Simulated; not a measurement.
## SnTe (puckered monolayer (GeS type)): spin-orbit coupling beyond the local functionals

Wanted: gaps of SnTe (puckered monolayer (GeS type)) with and without spin-orbit coupling, with cost.

Program: an electronic-structure code. Level of theory: density functionals with and without spin-orbit coupling, plane waves, PAW. Results are calculated unless marked as measured.

**The experiments to reproduce.**

- Gap 1.67 eV: quasiparticle gap from dI/dV band edges; scanning tunneling spectroscopy; 1.8 K; monolayer (MBE-grown SnTe perimeter of SnTe/PbTe lateral heterostructure) on graphene on 6H-SiC(0001) (“Vortex‐Oriented Ferroelectric Domains in SnTe/PbTe Monolayer Lateral Heterostructures”, 2021, pmc:11469125).

Report form: the programs' logs are mostly left out.

## 1. The starting structure

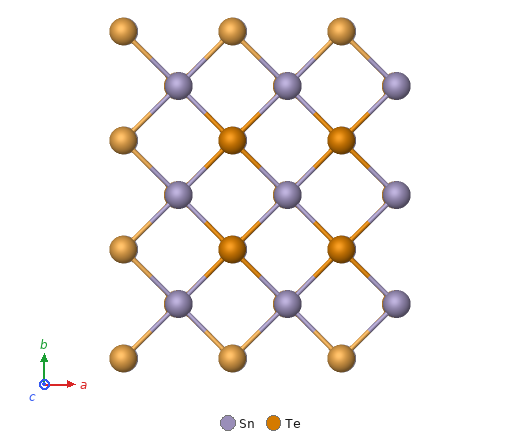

Start, viewed from above; tin purple, tellurium orange. 2×2×1 cells are drawn. Some periodic images of atoms are drawn too.

The cell holds 4 atoms: 2 Sn and 2 Te. Its edges and angles: a = 4.560 Å, b = 4.560 Å, c = 29.417 Å, α = 90.0°, β = 90.0°, γ = 90.0°. Vacuum lies along c.

The structure was relaxed with PBE. The runs that relaxed it are not among those shown. Spin-orbit coupling is left out unless a step names it. The default PAW set here is soft_2. Its files were made with PBE. The Coulomb interaction is cut off across the vacuum.

## 2. HSE06, 4×4×1 mesh

This step: DFT, HSE06, plane waves, PAW.

File input.yaml:

```yaml
crystal:
  lattice:
    - [4.5598147535, 0.0, 0.0]
    - [0.0, 4.5599599449, 0.0]
    - [0.0, 0.0, 29.4168237988]
  atoms:
    - { symbol: Sn, position: [0.0552566641, 0.0, 0.3682817467] }
    - { symbol: Te, position: [0.5447433359, 0.5, 0.3766520058] }
    - { symbol: Sn, position: [0.5552566641, 0.5, 0.2776071545] }
    - { symbol: Te, position: [0.0447433359, 0.0, 0.2692368954] }
  periodic: [true, true, false]
kpoints:
  mp_grid: { grid: [4, 4, 1] }
  band_path:
    path:
      - [0.0, 0.0, 0.0]
      - [0.5, 0.0, 0.0]
      - [0.5, 0.5, 0.0]
      - [0.0, 0.5, 0.0]
      - [0.4, 0.0, 0.0]
    npoints: 1
hamiltonian:
  xc: hse06
scf:
  occupations: { method: fixed }
  n_extra_bands: 5
output:
  eigenvalues: true
```

Started as:

```console
> dft run input.yaml --threads 3 --pin off --max-ram 92160MiB --backend cuda --events-out ev --progress --plain --runs-dir out --devices 1 --max-vram 13GiB  # rebuilt from the run's record
```

Run time: 28 s. Hardware: 1 × NVIDIA H100 80GB HBM3 (shared by 6 runs) with 3 threads of AMD EPYC 7R13 (Zen 3), shared host; peak memory 2 GiB; 36 s of CPU time.

Numbers from this step:

- gap: 1.028 eV
- valence top at: k = (0.400, 0.000, 0.000)
- conduction bottom at: k = (0.400, 0.000, 0.000)
- least direct gap: 1.028 eV
- exact-exchange fraction: 0.25

The gap is direct, at (0.400, 0.000, 0.000).

## 3. HSE06+SOC, 4×4×1 mesh

The many-body steps leave out spin-orbit coupling, so its effect is taken from a two-component run, with twice the bands.

This step: DFT, HSE06 with spin-orbit coupling, plane waves, PAW.

input.yaml: that of step 2 with these lines changed.

```diff
@@ -24,4 +24,7 @@
 scf:
-  occupations: { method: fixed }
-  n_extra_bands: 5
+  occupations: { method: fermi_dirac, width: 0.02 }
+  n_extra_bands: 10
+magnetization:
+  noncollinear: true
+  spin_orbit: true
 output:
```

Elapsed: 2 min, on 1 × NVIDIA H100 80GB HBM3 (shared by 6 runs) with 3 threads; peak memory 3 GiB; 2.8 min of CPU time.

Numbers from this step:

```yaml
gap: 0.8821 eV
valence_top_at: k = (0.400, 0.000, 0.000)
conduction_bottom_at: k = (0.400, 0.000, 0.000)
least_direct_gap: 0.8821 eV
exact_exchange_fraction: 0.25
```

The gap stands −0.15 eV against HSE06.

## 4. Together

Times are wall times on 1 × NVIDIA H100 80GB HBM3 (shared by 6 runs) with 3 threads of AMD EPYC 7R13 (Zen 3), shared host, good to a factor of about two.

| level | gap (eV) | with coupling (eV) | change (eV) | time | with coupling |
| --- | --- | --- | --- | --- | --- |
| HSE06 | 1.03 | 0.88 | −0.15 | 28 s | 2 min |

## 5. What came out

* HSE06: 1.03 eV
* HSE06+SOC: 0.88 eV

In words: Spin-orbit coupling changes the gap by −0.15 eV and the least direct gap by −0.15 eV. Against experiment, by HSE06+SOC: the gap of 0.88 eV lies −0.79 eV from the measured 1.67 eV (electronic, 1.8 K, on graphene on 6H-SiC(0001), 2021). The computed sheet is free-standing; a substrate or cover screens it further and lowers both gap and binding, while the exciton line moves little. The lattice is static and excitons are left out.

[Paths, hosts, dates, memory and timing lines, banners, echoed tables and standing remarks are left out of the program output.]

[Logs are printed without paths, hosts, clocks, repeated set-up lines and the standing remarks that a program may print on its own settings, such as how far it seeks lower states.]

[Runs of the session that timed out or met a known fault of the program may be left out.]

[Cells called generated may have been cut or substituted from an entry of the Crystallography Open Database or the Materials Project.]

[Hosts, paths, dates, database ids (printed as entryN), source tags and the programs' standing remarks are cut or masked in the printed files.]
